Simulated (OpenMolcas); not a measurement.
## CHNS: single-point calculation

CHNS (isothiocyanic acid), SMILES N=C=S, computed with TPSS0/6-31G, RKS (OpenMolcas 26.06).

The geometry comes from this level: GFN2-xTB.

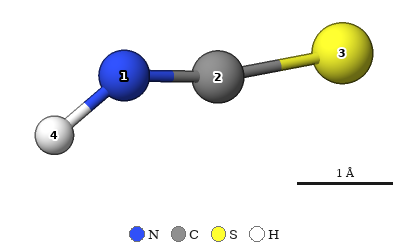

*The structure as given in the input (ball-and-stick view, seen at a tilt; atoms are numbered from 1 in the order of the input).*

Bond lengths as drawn: C–N 1.20 Å, C–S 1.55 Å and H–N 1.00 Å.

Summary:

| quantity | value |
| --- | --- |
| outcome | converged |
| total energy | −491.543005 hartree |
| basis functions | 33 |
| HOMO | −7.56 eV |
| LUMO | −0.67 eV |
| dipole moment | 2.78 debye |
| hardware | 1 thread of Intel Xeon (Sapphire Rapids), 16 GiB of memory available, shared host |
| wall time | 2.6 s |
| peak memory | 0.37 GiB |

These settings are looser than, or depart from, a standard set-up, so the numbers are not reference values for this system.

Input:
```
* CHNS Kohn-Sham DFT
>>> EXPORT MOLCAS_PRINT=2

&GATEWAY
  BasLib=$CurrDir
  Coord
  4
  bohr
  N     -0.50939457     1.13976941    -0.85772779
  C      0.50410334    -0.46462696     0.37063198
  S      2.27232008    -2.29541253     1.81812440
  H     -2.26702884     1.62025118    -1.33102860
  Basis=6-31G
  Group=NoSym

&SEWARD

&SCF
  KSDFT=HYB_MGGA_XC_TPSS0
  Thresholds=0.0001 0.1 0.1 1
  PrOrbitals=0
```

Run as:
```bash
export MOLCAS_MEM=1860
pymolcas job.inp > job.log
```

Output:
```
--- Start Module: gateway ---

                                              &GATEWAY

                       available to each process: 1.9 GB of memory, 1 thread

 Basis Set     1 Label: N.6-31G
 Basis set is read from library:.
 basistype.tbl is not found

 Basis Set     2 Label: C.6-31G
 Basis set is read from library:.
 basistype.tbl is not found

 Basis Set     3 Label: S.6-31G
 Basis set is read from library:.
 basistype.tbl is not found

 Basis Set     4 Label: H.6-31G
 Basis set is read from library:.
 basistype.tbl is not found

++    Symmetry information:
      ---------------------

                    Character Table for C1

                             E
                    a        1  x, y, xy, Rz, z, xz, Ry, yz, Rx, I
--

++    Basis set information:
      ----------------------

      Basis set label: N.6-31G.........

      Electronic valence basis set:
      ------------------
      Associated Effective Charge   7.000000 au
      Associated Actual Charge      7.000000 au
      Nuclear Model: Point charge

      Shell  nPrim  nBasis  Cartesian Spherical Contaminant
         s      10       3        X
         p       4       2        X

      Basis set label: C.6-31G.........

      Electronic valence basis set:
      ------------------
      Associated Effective Charge   6.000000 au
      Associated Actual Charge      6.000000 au
      Nuclear Model: Point charge

      Shell  nPrim  nBasis  Cartesian Spherical Contaminant
         s      10       3        X
         p       4       2        X

      Basis set label: S.6-31G.........

      Electronic valence basis set:
      ------------------
      Associated Effective Charge  16.000000 au
      Associated Actual Charge     16.000000 au
      Nuclear Model: Point charge

      Shell  nPrim  nBasis  Cartesian Spherical Contaminant
         s      16       4        X
         p      10       3        X

      Basis set label: H.6-31G.........

      Electronic valence basis set:
      ------------------
      Associated Effective Charge   1.000000 au
      Associated Actual Charge      1.000000 au
      Nuclear Model: Point charge

      Shell  nPrim  nBasis  Cartesian Spherical Contaminant
         s       4       2        X
--

++    Molecular structure info:
      -------------------------

                    ************************************************
                    **** Cartesian Coordinates / bohr, angstrom ****
                    ************************************************

     Center  Label                x              y              z                     x              y              z
        1      N1              -0.509395       1.139769      -0.857728             -0.269560       0.603140      -0.453890
        2      C2               0.504103      -0.464627       0.370632              0.266760      -0.245870       0.196130
        3      S3               2.272320      -2.295413       1.818124              1.202460      -1.214680       0.962110
        4      H4              -2.267029       1.620251      -1.331029             -1.199660       0.857400      -0.704350

                    ***************************************
                    *    InterNuclear Distances / bohr    *
                    ***************************************

               1 N1            2 C2            3 S3            4 H4
    1 N1       0.000000
    2 C2       2.260560        0.000000
    3 S3       5.167068        2.928071        0.000000
    4 H4       1.882593        3.862841        6.771652        0.000000

                    *******************************************
                    *    InterNuclear Distances / angstrom    *
                    *******************************************

               1 N1            2 C2            3 S3            4 H4
    1 N1       0.000000
    2 C2       1.196237        0.000000
    3 S3       2.734295        1.549469        0.000000
    4 H4       0.996225        2.044127        3.583404        0.000000

                    **************************************
                    *    Valence Bond Angles / degree    *
                    **************************************
                          Atom centers                 Phi
                      2 C2       1 N1       4 H4       137.42
                      1 N1       2 C2       3 S3       169.46

           ***************************************************************
           *              Valence Dihedral Angles / degree               *
           ***************************************************************
                    Atom centers                       Phi1     Phi2     Theta
           3 S3       2 C2       1 N1       4 H4        169.46   137.42  -179.87
--

            Nuclear Potential Energy             80.67561491 au

--- Stop Module: gateway /rc=_RC_ALL_IS_WELL_ ---

--- Start Module: seward ---

                                              &SEWARD

                       available to each process: 1.9 GB of memory, 1 thread

               SEWARD will generate:
                  Multipole Moment integrals up to order  2
                  Kinetic Energy integrals
                  Nuclear Attraction integrals (point charge)
                  One-Electron Hamiltonian integrals
                  Velocity integrals
                  Orbital angular momentum around (  1.1746  -1.0405   0.8346 )
                  Velocity quadrupole around (  1.1746  -1.0405   0.8346 )
                  Two-Electron Repulsion integrals

                   Integrals are discarded if absolute value <: 1.00E-14
                   Integral cutoff threshold is set to       <: 1.00E-16

            Nuclear Potential Energy             80.67561491 au

      Basis set specifications :
      Symmetry species         a
      Basis functions           33

--- Stop Module: seward /rc=_RC_ALL_IS_WELL_ ---

--- Start Module: scf ---

                                                &SCF

                       available to each process: 1.9 GB of memory, 1 thread

 ###############################################################################
 ###     Minimized-density-differences option turned off!                    ###
 ###############################################################################
++    Input section:
      --------------

      Header of the integral files:

      Cartesian coordinates in angstrom:
      -----------------------------------------------------
      No.  Label        X            Y            Z
      -----------------------------------------------------
       1   N1        -0.26956000   0.60314000  -0.45389000
       2   C2         0.26676000  -0.24587000   0.19613000
       3   S3         1.20246000  -1.21468000   0.96211000
       4   H4        -1.19966000   0.85740000  -0.70435000
      -----------------------------------------------------
      Nuclear repulsion energy =   80.67561491
--

++    Orbital specifications:
      -----------------------

      Symmetry species               1
                                     a
      Frozen orbitals                0
      Occupied orbitals             15
      Secondary orbitals            18
      Deleted orbitals               0
      Total number of orbitals      33
      Number of basis functions     33
--

      Molecular charge                           0.000

      Numerical integration parameters
      --------------------------------
      Radial quadrature type:                         MHL
      Size of radial grid:                            75
      Lebedev angular grid:                           29
      Angular grid pruned with the crowding factor:  3.00E+00
                                 and fading factor:  6.00E+00
      Screening threshold for integral computation:   1.00E-11
      Radial quadrature accuracy:                     1.00E-25
      Maximum batch size:                             128
      AO values are stored on disk
      The same grid will be used for all iterations.

      DFT functional specifications
      -----------------------------
      Using Libxc version: 6.2.2
      Please cite the following reference:
      S. Lehtola, C. Steigemann, M. J.T. Oliveira, and M. A.L. Marques.,  SoftwareX 7, 1–5 (2018) doi:10.1016/j.softx.2017.11.002

      * TPSS0 with 25% exact exchange

++    Optimization specifications:
      ----------------------------

      SCF Algorithm: Conventional
      D(i)-D(i-1) density differences are used
      Number of density matrices in core                 5
      Maximum number of NDDO SCF iterations            400
      Maximum number of HF SCF iterations              400
      Threshold for SCF energy change             1.00E-04
      Threshold for density matrix                1.00E-01
      Threshold for Fock matrix                   1.00E-01
      Threshold for linear dependence             1.00E-09
      Threshold at which DIIS is turned on        1.50E-01
      Maximum depth in the DIIS procedure                5
      Maximum depth in the BFGS Hessian update          30
      Threshold at which QNR/C2DIIS is turned on  7.50E-02
      Threshold for Norm(delta) (QNR/C2DIIS)      1.00E+00
      All orbitals punched on: SCFORB
--

      Input vectors read from INPORB
      Orbital file label: *Guess orbitals

++ Convergence information
                                   [...]      iterations: Energy and convergence statistics

Iter     Tot. [...]      One-elec.       Two-elec.     Energy      Max Dij or  Max Fij      DNorm      TNorm      AccCon     Time
         Energy          Energy          Energy        Change      Delta Norm                                                in Sec.
   1  -491.207855070  -861.013263244   289.129793259   0.00E+00    8.77E-01*   1.54E-01*    7.19E+00   1.08E+02   None         0.
   2  -490.494863282  -868.093716535   296.923238338   7.13E-01*   1.64E-01*   1.07E-01*    3.29E+00   1.09E+02   EDIIS        0.
   3  -491.534402408  -865.221066108   293.011048785  -1.04E+00*   1.43E-01*   3.17E-02     1.60E+00   1.08E+02   EDIIS        0.
   4  -491.528298975  -863.935205472   291.731291583   6.10E-03*   1.87E-02    1.88E-02     5.45E-01   1.08E+02   c2DIIS       0.
   5  -491.542823328  -864.200023375   291.981585133  -1.45E-02*   1.56E-02    3.20E-03     1.63E-01   1.08E+02   QNRc2DIIS    0.
   6  -491.542779383  -864.475463498   292.257069201   4.39E-05*   9.13E-03    5.82E-03     6.62E-02   1.08E+02   QNRc2DIIS    0.
   7  -491.542985739  -864.433139813   292.214539159  -2.06E-04*   3.18E-03    1.25E-03     3.25E-02   1.08E+02   QNRc2DIIS    0.
   8  -491.543004661  -864.381013928   292.162394352  -1.89E-05    9.08E-04    4.50E-04     1.45E-02   1.08E+02   QNRc2DIIS    0.

       Convergence after   8 Iterations
--

 *****************************************************************************************************************************
 *                                             SCF/KS-DFT Program, Final results                                             *
 *                                                       Final Results                                                       *
 *****************************************************************************************************************************

::    Total KS-DFT energy                            -491.5430046607
      One-electron energy                            -864.3810139276
      Two-electron energy                             292.1623943522
      Nuclear repulsion energy                         80.6756149147
      Kinetic energy (interpolated)                   490.6115733085
      Virial theorem                                    1.0018985108
      Total spin, S(S+1)                                0.0000000000
      Total spin, S                                     0.0000000000
      Max non-diagonal density matrix element           0.0011047953
      Max non-diagonal Fock matrix element              0.0002879534

      No orbitals printed

++    Molecular charges:
      ------------------

      Mulliken charges per centre
      ---------------------------

                N1      C2      S3      H4
      Total    7.5447  5.9547 15.8781  0.6226

      N-E     -0.5447  0.0453  0.1219  0.3774

      Total electronic charge=   30.000000

      Total            charge=   -0.000000
--

++    Molecular properties:
      ---------------------

      Charge (e):
                      =   -0.0000
      Dipole Moment (debye):
      Origin of the operator (angstrom)=    0.6216   -0.5506    0.4416
                   X= -2.4827E+00               Y=  9.2482E-01               Z= -8.4620E-01           Total=  2.7812E+00
      Quadrupole Moment (debye*angstrom):
      Origin of the operator (angstrom)=    0.6216   -0.5506    0.4416
                  XX= -1.9500E+01              XY= -2.6942E+00              XZ=  2.3392E+00              YY= -2.4661E+01
                  YZ= -4.3930E-01              ZZ= -2.4514E+01
      In traceless form (debye*angstrom)
                  XX=  5.0870E+00              XY= -4.0414E+00              XZ=  3.5089E+00              YY= -2.6543E+00
                  YZ= -6.5895E-01              ZZ= -2.4328E+00
--

--- Stop Module: scf /rc=_RC_ALL_IS_WELL_ ---
--- Module scf spent 1 second ---

.##################.
.# Happy landing! #.
.##################.

    Timing: Wall=2.36 User=1.88 System=0.44
```

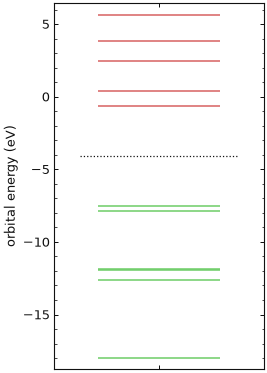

*Orbital energies near the frontier; the dotted line parts filled from empty levels, and levels within 0.02 eV of each other stand side by side.*

Highest filled −7.56 eV, lowest empty −0.67 eV, 6.89 eV apart.
